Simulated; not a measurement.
# Charge state 0 of N_C in C (Fd-3m)

Aim: the structure, spin and electronic states of N_C in C (Fd-3m) with charge 0. The model is a cell of 216 host atoms with 1 C taken out and 1 N put in.

Program: an electronic-structure code. Level of theory: plane-wave PAW DFT, PBEsol and HSE06; relaxation and single points of a defect supercell. Results are calculated unless marked as measured.

## (1) Set-up

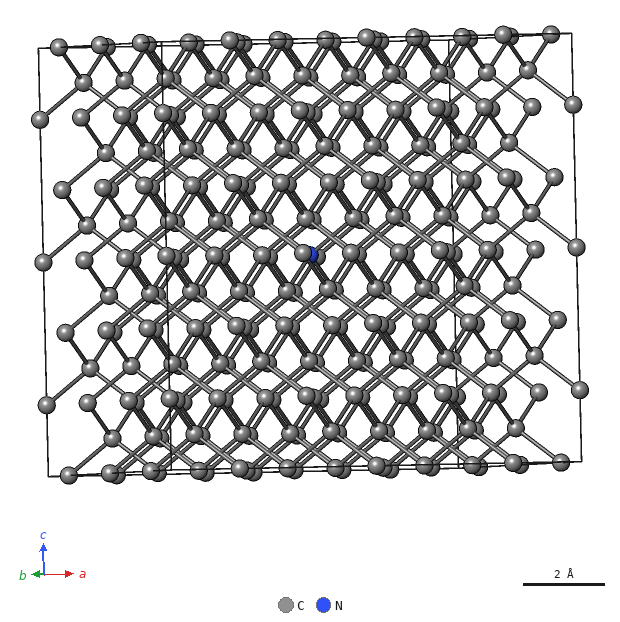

The starting structure, seen slightly off an axis (carbon grey, nitrogen blue). Some periodic images of atoms are drawn too.

The cell holds 216 atoms: 215 C and 1 N. Its edges and angles: a = 10.636 Å, b = 10.636 Å, c = 10.636 Å, α = 90.0°, β = 90.0°, γ = 90.0°. It derives from C (space group Fd-3m). Nearest the centre at fractional (0.417, 0.417, 0.417): N109 at 0.00 Å, C106 at 1.54 Å, C108 at 1.54 Å, C107 at 1.54 Å, C105 at 1.54 Å, C40 at 2.51 Å, C86 at 2.51 Å, C39 at 2.51 Å.

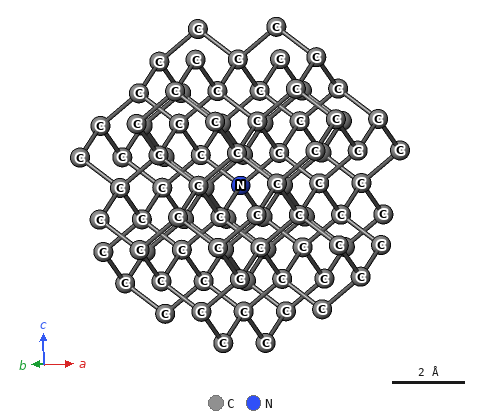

The atoms within 5 Å of the centre.

Screening for the image-charge correction: ε∞ = 5.87, ε0 = 5.87, from a response run on this crystal (DFPT, PBEsol) at that run's own cell.

The cell's shortest repeat is 10.6 Å.

The run is spin-polarised, with the moment locked to 1 μB.

## (2) Relaxing the atoms, PBEsol

Each atom starts 0.05 Å or so off its site in a random direction: a symmetric start keeps its symmetry, and would miss off-centre moves and Jahn–Teller distortions. Forces are taken at one point at (¼, ¼, ¼). The electron count is odd, so at least one spin is unpaired; this run locks the moment at 1 μB.

The input, q0_M1.relax/input.yaml:

```yaml
crystal:
  lattice:
    - [3.54539144, 0.0, 0.0]
    - [0.0, 3.54539144, 0.0]
    - [0.0, 0.0, 3.54539144]
  atoms:
    - { symbol: C, position: [0.0, 0.0, 0.0] }
    - { symbol: C, position: [0.0, 0.5, 0.5] }
    - { symbol: C, position: [0.5, 0.0, 0.5] }
    - { symbol: C, position: [0.5, 0.5, 0.0] }
    - { symbol: C, position: [0.25, 0.25, 0.25] }
    - { symbol: C, position: [0.25, 0.75, 0.75] }
    - { symbol: C, position: [0.75, 0.25, 0.75] }
    - { symbol: C, position: [0.75, 0.75, 0.25] }
  supercell: [3, 3, 3]
  defects: [{ substitution: { at: 108, symbol: "N" } }]
basis:
  ecutwfc: 420
  xc_grid: 2
hamiltonian:
  xc: pbesol
kpoints:
  mp_grid: { grid: [1, 1, 1], shift: [0.25, 0.25, 0.25] }
magnetization:
  spin_polarized: true
  initial_magnetization: 1
  spin_locking: { lock_magnetization: hard }
scf:
  occupations: { method: fixed }
  max_iter: 100
output:
  forces: true
  charged_corrections:
    epsilon: 5.87
    static_epsilon: 5.87
    defect_position: [0.416667, 0.416667, 0.416667]
relax:
  f_tol: 0.02
  max_steps: 60
  random_displacement: { amplitude: 0.05, seed: 12 }
checkpoint:
  write: "../q0_M1.relax.run"
  compress: false
  write_wavefunctions: true
  write_every: 100000
```

The run is started by

```bash
dft run input.yaml --threads 10 --pin off --max-ram 65945MiB --backend cuda --events-out ev --progress --plain --runs-dir out
```

Numbers of over 12 decimals in the logs are rounded to 6 here.

The log of the run:

```text
[... repeated set-up lines and file paths are left out, and long positions are rounded to six places ...]
Engine: dft, x86_64-unknown-linux-gnu
Pseudopotentials: kind: paw
Pseudopotential: C, paw, valence charge 4, recommended cutoff 420 eV (normal), C.paw
Pseudopotential: N, paw, valence charge 5, recommended cutoff 420 eV (normal), N.paw
Functional definition: PBEsol
  exchange = pbesol_x
  correlation = pbesol_c
device memory: the entry about to start is reckoned to put 10.3 GiB on a device that reports 78.6 GiB free
GPU FFT provider: cuFFT
GPU libraries: cuBLAS 13.8.2, cuFFT 12.4.0, cuSOLVER 12.3.4
Crystal: 216 atoms, lattice volume = 1203.251 Å³
Basis set: ecut = 420 eV, 23583 PW (Γ), exchange–correlation on 144×144×144 points (8 copies of the dense FFT grid, shifted against one another)
Bands: 649, of which v1, the nominal top of the filled ones, is band 433 counted from 1 (432 counted from 0)
Symmetry: 1 space group operations
k-points: 1
Non-local potential: C, projectors of the file, l = 0: 2, l = 1: 2, l = 2: 1
Non-local potential: N, projectors of the file, l = 0: 2, l = 1: 2, l = 2: 1
PAW form: soft (Blöchl's): semilocal exchange-correlation on the pseudo side does not see the compensation charge
PAW frozen core: C, regenerated for the run's functional, and the local potential with it (the file was generated under x = pbe(κ = 0.804, μ = 0.219515), c = pbe(β = 0.066725))
PAW frozen core: N, regenerated for the run's functional, and the local potential with it (the file was generated under x = pbe(κ = 0.804, μ = 0.219515), c = pbe(β = 0.066725))
PAW one-centre angular grid: C, 110 points (default); XC on 64 Gauss nodes
PAW one-centre angular grid: N, 110 points (default); XC on 64 Gauss nodes
Initial density: superposition of atomic densities (chi_scale 0.1, normalization cell, long waves kept (reshape's long-wave potential 0.20 eV rms))
Starting moments: Σ|m| = 1 μB on 216 of 216 sites
Initial wavefunctions: pseudopotential atomic-orbital guess
GPU buffer pool allocated for 373248 grid points (all kernels)
GPU transforms: local potential and band sums: pruned to the plane-wave sphere, on 72×72×72
Functional: x = pbesol(κ = 0.804, μ = 0.123457), c = pbesol(β = 0.046)
SCF iter   1: F=—  HF=-53457.413316 eV  |F-HF|=—  |Δ(HF+E_count)|=         —  Δρ=7.18e-2 (↑7.16e-2 ↓7.18e-2)  dr2=1.84e2  dr2_m=3.28e-3  M=1.000 μB ∫|m|=1.000 μB  β_m=0.30  ethr=3.10e-3  ⟨swp⟩=4.0  Hψ=4334  notcnv=0  defer=422
preconditioner: auto → Resta (q_TF=auto, 2.582 Å⁻¹)  ε∞=4.3  [insulator: Δε(μ)=0.057 eV  Ē_g=17.305 eV  n_scr=364 (ndim 8)  ℏωp=31.5 eV  f_vac=0.000  ε∞_Penn≈4.3]
spin=Collinear: Resta preconditioning applied to the charge; magnetization (m = ρ↑ − ρ↓) channel mixes plain (no charge-response kernel on spin).
SCF iter   2: F=—  HF=-53428.844654 eV  |F-HF|=—  |Δ(HF+E_count)|=    2.86e1  Δρ=5.19e-2 (↑5.17e-2 ↓5.19e-2)  dr2=9.49e1  dr2_m=6.48e-3  M=1.000 μB ∫|m|=1.002 μB  β_m=0.65  ethr=3.10e-3  ⟨swp⟩=3.0  Hψ=2199  notcnv=0  defer=413
SCF iter   3: F=—  HF=-53395.777856 eV  |F-HF|=—  |Δ(HF+E_count)|=    3.31e1  Δρ=5.42e-3 (↑5.31e-3 ↓5.42e-3)  dr2=1.12e0  dr2_m=4.31e-3  M=1.000 μB ∫|m|=1.090 μB  β_m=0.64  ethr=3.10e-3  ⟨swp⟩=3.0  Hψ=1787  notcnv=0  defer=421
SCF iter   4: F=—  HF=-53395.783401 eV  |F-HF|=—  |Δ(HF+E_count)|=   5.55e-3  Δρ=2.48e-3 (↑2.48e-3 ↓2.23e-3)  dr2=1.24e-1  dr2_m=2.81e-3  M=1.000 μB ∫|m|=1.086 μB  β_m=0.79  ethr=1.30e-4  ⟨swp⟩=3.0  Hψ=2188  notcnv=0  defer=429
SCF iter   5: F=—  HF=-53395.875212 eV  |F-HF|=—  |Δ(HF+E_count)|=   9.18e-2  Δρ=7.50e-4 (↑7.50e-4 ↓6.85e-4)  dr2=2.17e-2  dr2_m=1.38e-4  M=1.000 μB ∫|m|=1.070 μB  β_m=0.75  ethr=1.44e-5  ⟨swp⟩=4.0  Hψ=1759  notcnv=0  defer=429
SCF iter   6: F=—  HF=-53395.877254 eV  |F-HF|=—  |Δ(HF+E_count)|=   2.04e-3  Δρ=1.42e-4 (↑1.42e-4 ↓1.25e-4)  dr2=6.13e-4  dr2_m=1.07e-5  M=1.000 μB ∫|m|=1.072 μB  β_m=0.79  ethr=2.51e-6  ⟨swp⟩=3.0  Hψ=1755  notcnv=0  defer=429
SCF iter   7: F=—  HF=-53395.878394 eV  |F-HF|=—  |Δ(HF+E_count)|=   1.14e-3  Δρ=4.60e-5 (↑4.60e-5 ↓3.26e-5)  dr2=5.19e-5  dr2_m=2.84e-6  M=1.000 μB ∫|m|=1.074 μB  β_m=0.79  ethr=7.09e-8  ⟨swp⟩=2.5  Hψ=2164  notcnv=0  defer=425
SCF iter   8: F=—  HF=-53395.878409 eV  |F-HF|=—  |Δ(HF+E_count)|=   1.49e-5  Δρ=1.22e-5 (↑1.22e-5 ↓9.90e-6)  dr2=3.27e-6  dr2_m=1.43e-7  M=1.000 μB ∫|m|=1.074 μB  β_m=0.83  ethr=1.16e-9  ⟨swp⟩=3.5  Hψ=3037  notcnv=0
SCF iter   9: F=-53395.878411 eV  HF=-53395.878411 eV  |F-HF|=1.44e-7  |Δ(HF+E_count)|=   1.84e-6  Δρ=3.03e-6 (↑3.03e-6 ↓2.22e-6)  dr2=2.99e-7  dr2_m=1.86e-8  M=1.000 μB ∫|m|=1.075 μB  ethr=3.78e-10  ⟨swp⟩=3.0  Hψ=2241  notcnv=0
SCF 1 converged in 9 iterations: F = -53395.878411 eV  dr2 = 2.99e-7
  greatest PAW one-centre occupation: 0.838 electrons in one spin orbital (limit 2), on the N atom at site 108 (counted from 0), in its partial waves of l = 0
relax step   1: F+E_penalty+E_count = -53395.87841107 eV  Δ(F+E_penalty+E_count) = +0.000e0 eV  max|allowed force component| = 3.422e0 eV/Å  Δτ_max = 0.0000 Å  (9 SCF iters, dr2 threshold 1.00e-5 eV, accepted)
[... the SCF cycles and remarks between the steps are left out from here to the last step ...]
relax step   2: F+E_penalty+E_count = -53405.44913648 eV  Δ(F+E_penalty+E_count) = -9.571e0 eV  max|allowed force component| = 1.838e0 eV/Å  Δτ_max = 0.0624 Å  (6 SCF iters, dr2 threshold 1.00e-4 eV, accepted)
relax step   3: F+E_penalty+E_count = -53407.68801079 eV  Δ(F+E_penalty+E_count) = -2.239e0 eV  max|allowed force component| = 1.960e0 eV/Å  Δτ_max = 0.2000 Å  (7 SCF iters, dr2 threshold 1.00e-4 eV, accepted)
relax step   4: F+E_penalty+E_count = -53408.28837673 eV  Δ(F+E_penalty+E_count) = -6.004e-1 eV  max|allowed force component| = 1.069e0 eV/Å  Δτ_max = 0.1208 Å  (6 SCF iters, dr2 threshold 1.00e-4 eV, accepted)
relax step   5: F+E_penalty+E_count = -53408.32897709 eV  Δ(F+E_penalty+E_count) = -4.060e-2 eV  max|allowed force component| = 1.060e-1 eV/Å  Δτ_max = 0.0311 Å  (5 SCF iters, dr2 threshold 1.00e-4 eV, accepted)
relax step   6: F+E_penalty+E_count = -53408.33016292 eV  Δ(F+E_penalty+E_count) = -1.186e-3 eV  max|allowed force component| = 3.830e-2 eV/Å  Δτ_max = 0.0051 Å  (5 SCF iters, dr2 threshold 7.03e-7 eV, accepted)
SCF iter   1: F=—  HF=-53408.329519 eV  |F-HF|=—  |Δ(HF+E_count)|=         —  Δρ=6.22e-5 (↑6.22e-5 ↓5.71e-5)  dr2=8.45e-5  dr2_m=3.16e-6  M=1.000 μB ∫|m|=1.120 μB  β_m=0.30  ethr=1.01e-7  ⟨swp⟩=4.5  Hψ=2414  notcnv=0  defer=429
SCF iter   2: F=—  HF=-53408.330288 eV  |F-HF|=—  |Δ(HF+E_count)|=   7.69e-4  Δρ=4.33e-5 (↑4.33e-5 ↓3.95e-5)  dr2=3.67e-5  dr2_m=1.66e-6  M=1.000 μB ∫|m|=1.120 μB  β_m=0.60  ethr=9.77e-9  ⟨swp⟩=2.0  Hψ=1326  notcnv=0  defer=412
SCF iter   3: F=—  HF=-53408.330279 eV  |F-HF|=—  |Δ(HF+E_count)|=   9.56e-6  Δρ=5.36e-6 (↑5.36e-6 ↓4.90e-6)  dr2=5.98e-7  dr2_m=3.58e-8  M=1.000 μB ∫|m|=1.120 μB  β_m=0.63  ethr=4.25e-9  ⟨swp⟩=2.0  Hψ=1751  notcnv=0  defer=412
iter 4 did not close the SCF: its close was put off for a magnetic moment that had not settled (scf_convergence_deferred on its scf_iter line)
SCF iter   4: F=-53408.330279 eV  HF=-53408.330279 eV  |F-HF|=6.27e-9  |Δ(HF+E_count)|=   7.98e-8  Δρ=1.23e-6 (↑1.16e-6 ↓1.23e-6)  dr2=3.79e-8  dr2_m=1.57e-9  M=1.000 μB ∫|m|=1.120 μB  β_m=0.75  ethr=1.16e-11  ⟨swp⟩=4.0  Hψ=3055  notcnv=0
SCF iter   5: F=-53408.330279 eV  HF=-53408.330279 eV  |F-HF|=1.19e-9  |Δ(HF+E_count)|=   4.42e-9  Δρ=2.92e-7 (↑2.84e-7 ↓2.92e-7)  dr2=3.08e-9  dr2_m=7.62e-11  M=1.000 μB ∫|m|=1.120 μB  ethr=4.38e-12  ⟨swp⟩=1.0  Hψ=3058  notcnv=0
SCF 7 converged in 5 iterations: F = -53408.330279 eV  dr2 = 3.08e-9
relax step   7: F+E_penalty+E_count = -53408.33027875 eV  Δ(F+E_penalty+E_count) = -1.158e-4 eV  max|allowed force component| = 8.755e-3 eV/Å  Δτ_max = 0.0019 Å  (5 SCF iters, accepted)
NSCF: frozen V_eff on 1 k-points
the band table was solved once a step of the walk had ended and its energy, with any forces and stress, was formed, with the checks that follow a solve (7331 applications of the Hamiltonian). They found nothing against the state; [...]
SCF converged after 5 iterations
Magnetization: 1.0000 μB (433.0000 up, 432.0000 down)
Absolute magnetization: 1.1208 μB (∫|ρ↑−ρ↓|, with the PAW one-centre terms)
Spin contamination: 0.0024 ħ² per cell (⟨S²⟩ above its minimum at these occupations)
Per-site moments (μB) at R_I (Å): [(2.810485654747961e-5, 0.632471), (6.042463881073422e-5, 0.633035), (5.906321290614058e-6, 0.632630), [... 213 left out ...]
Free energy (F): -53408.330279 eV
Harris-Foulkes:  -53408.330279 eV  (|F-HF|=1.19e-9)
Internal energy: -53408.330279 eV  (E = F + TS)
E sigma→0 (E₀):  -53408.330279 eV
Fermi energy:    16.142722 (↑ 16.142722, ↓ 13.328865) eV
--- Per-component energies (eV) ---
  E_band       = 3884.072483
  E_kinetic    = 20044.028917
  E_local      = -13109.297443  (includes V_loc(G=0)·N_el)
  E_nonlocal   = 5809.346820
  E_hartree    = 2850.775304
  E_xc         = -10492.942864
  E_vxc        = -13069.714955  (∫ρ·V_xc dr)
  E_paw        = -20630.871116  (= ΣΔE_a)
  E_vpaw       = -1491.843055  (= ΣTr[D̂ρ^β])
  E_aug_tail   = 0.001864  (compensation charges beyond the density's cutoff)
  E_ewald      = -37883.936468
  E_core_change = 4.564708  (= ΣΔE_core)
  E_smearing   = -0.000000  (= −TS)
  E_closure    = -0.000000  (closes the sum)
  Σ components = -53408.330279   (vs F -53408.330279, Δ=0.00e0)
--- Forces (eV/Å), atoms counted from 1 ---
  atom   1  C     -0.00032879    -0.00015752    -0.00017717
  atom   2  C     -0.00051423    -0.00021316    -0.00077267
  [... 13 atoms left out ...]
  atom  16  C     -0.00540785    -0.00095506    -0.00046888
  [... 14 atoms left out ...]
  atom  31  C      0.00333889     0.00092429     0.00338432
  [... 8 atoms left out ...]
  atom  40  C      0.00201030    -0.00168244    -0.00291877
  [... 45 atoms left out ...]
  atom  86  C      0.00095574    -0.00191403    -0.00338969
  [... 1 atom left out ...]
  atom  88  C     -0.00068741     0.00304214     0.00116895
  [... 16 atoms left out ...]
  atom 105  C      0.00748237     0.00074650     0.00875470
  atom 106  C     -0.00198508    -0.00271031    -0.00132425
  atom 107  C     -0.00575743     0.00464618     0.00486831
  atom 108  C      0.00222866    -0.00205429    -0.00187175
  atom 109  N      0.00304768    -0.00100901     0.00338823
  [... 107 atoms left out ...]
  max |Σ_I F_I| component: 1.67e-5 eV/Å
--- Band table (eV) ---
  k-point 0 ↑: bands = ["-8.1272", "-7.7270", "-7.4423", "-7.4358", [... 641 left out ...] "24.1030", "24.1288", "24.1309", "24.1414"]
  k-point 0 ↓: bands = ["-8.0848", "-7.6946", "-7.4404", "-7.4277", [... 641 left out ...] "24.1120", "24.1344", "24.1399", "24.1458"]
--- Relaxed structure (7 steps of the walk, 7 accepted, 0 SCFs on fresh bases) ---
  F+E_penalty+E_count = -53408.33027875 eV   max|allowed force component| = 8.755e-3 eV/Å
  atoms:
    - { symbol: C, position: [4.5072940308944564e-5, 0.000110, -0.000318] }
    - { symbol: C, position: [-1.4701772031719844e-5, 0.166834, 0.166382] }
    [... 13 atoms left out ...]
    - { symbol: C, position: [0.251217, 0.251812, 0.416743] }
    [... 14 atoms left out ...]
    - { symbol: C, position: [0.247782, 0.417672, 0.247419] }
    [... 8 atoms left out ...]
    - { symbol: C, position: [0.247770, 0.585649, 0.415363] }
    [... 45 atoms left out ...]
    - { symbol: C, position: [0.419031, 0.248203, 0.584809] }
    [... 1 atom left out ...]
    - { symbol: C, position: [0.585178, 0.248183, 0.418658] }
    [... 16 atoms left out ...]
    - { symbol: C, position: [0.331517, 0.337515, 0.331150] }
    - { symbol: C, position: [0.331514, 0.501946, 0.495474] }
    - { symbol: C, position: [0.513125, 0.320059, 0.512735] }
    - { symbol: C, position: [0.495823, 0.501938, 0.331157] }
    - { symbol: N, position: [0.404630, 0.428940, 0.404274] }
    [... 107 atoms left out ...]
```

It took 16 s on 1 × NVIDIA H100 80GB HBM3 with 10 threads of AMD EPYC 7R13 (Zen 3), shared host; peak memory 2.9 GiB; 50 s of CPU time.

Step by step:

```csv
step,energy less that of the first step (eV),largest force component (eV/Å)
1,0.0000,3.4224
2,-9.5707,1.8376
3,-11.8096,1.9600
4,-12.4100,1.0685
5,-12.4506,0.1060
6,-12.4518,0.0383
7,-12.4519,0.0088
```

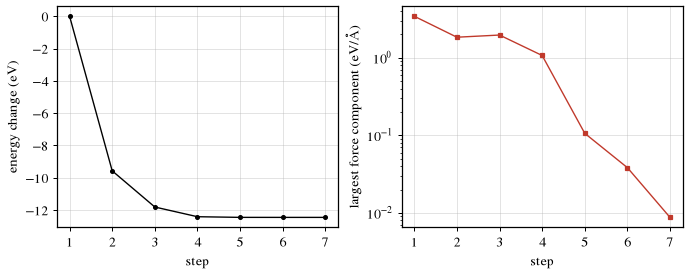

Energy and largest force along the relaxation.

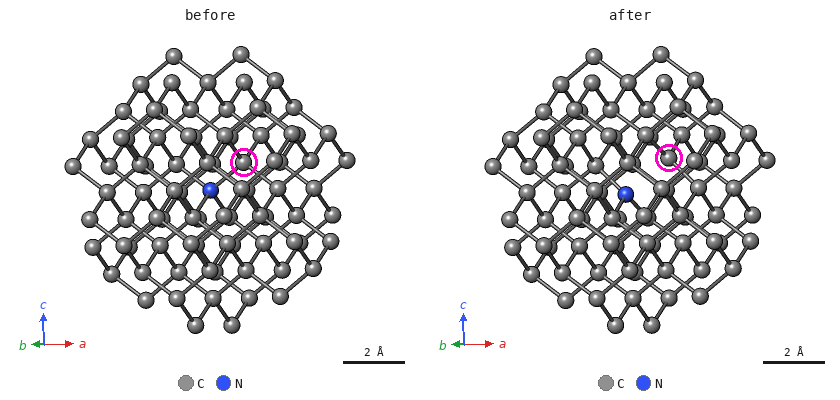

Before and after: the atoms that start within 5 Å of the centre. C107, which moves most, is ringed if it is among them.

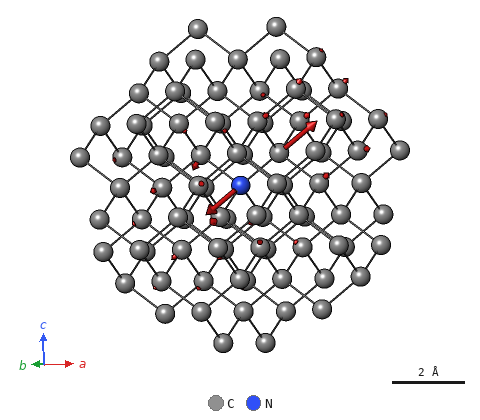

Displacements in the relaxation from the typed sites near the centre, exaggerated, the mean shift taken out; the longest in the cell stands for 0.24 Å.

The atoms that moved most (Å, from the sites as typed, ahead of the random displacement, the mean shift of all atoms taken out):

```csv
atom,dx,dy,dz,length
C107,0.140,-0.142,0.139,0.243
N109,-0.128,0.130,-0.128,0.223
C108,-0.044,0.020,-0.019,0.052
C106,-0.019,0.020,-0.044,0.052
C105,-0.019,0.044,-0.019,0.051
C88,0.020,-0.020,0.025,0.038
C86,0.025,-0.020,0.020,0.038
C111,0.019,-0.025,0.019,0.037
```

The largest force component ends at 0.0088 eV/Å, within the tolerance of 0.02 eV/Å. The energy fell by 12.45 eV, counted from the randomly displaced start.

Neighbours of N109 at the end:

```csv
atom,distance (Å)
C108,1.466
C106,1.466
C105,1.468
C107,2.001
C102,2.361
C40,2.361
C31,2.362
C112,2.494
C110,2.494
C39,2.495
C103,2.495
C16,2.496
C78,2.496
```

(Part 1 of 3 ends here.)

[Logs are printed without paths, hosts, clocks, repeated set-up lines and the standing remarks that a program may print on its own settings, such as how far it seeks lower states.]

[Hosts, paths, dates, database ids (printed as entryN), source tags and the programs' standing remarks are cut or masked in the printed files.]

[A defect's name tells the site on which it was built; relaxed atoms can leave that site.]

[For some hosts the program warned that the k-mesh of the response run may be too coarse for force constants and the static dielectric constant; such warnings are not shown here.]
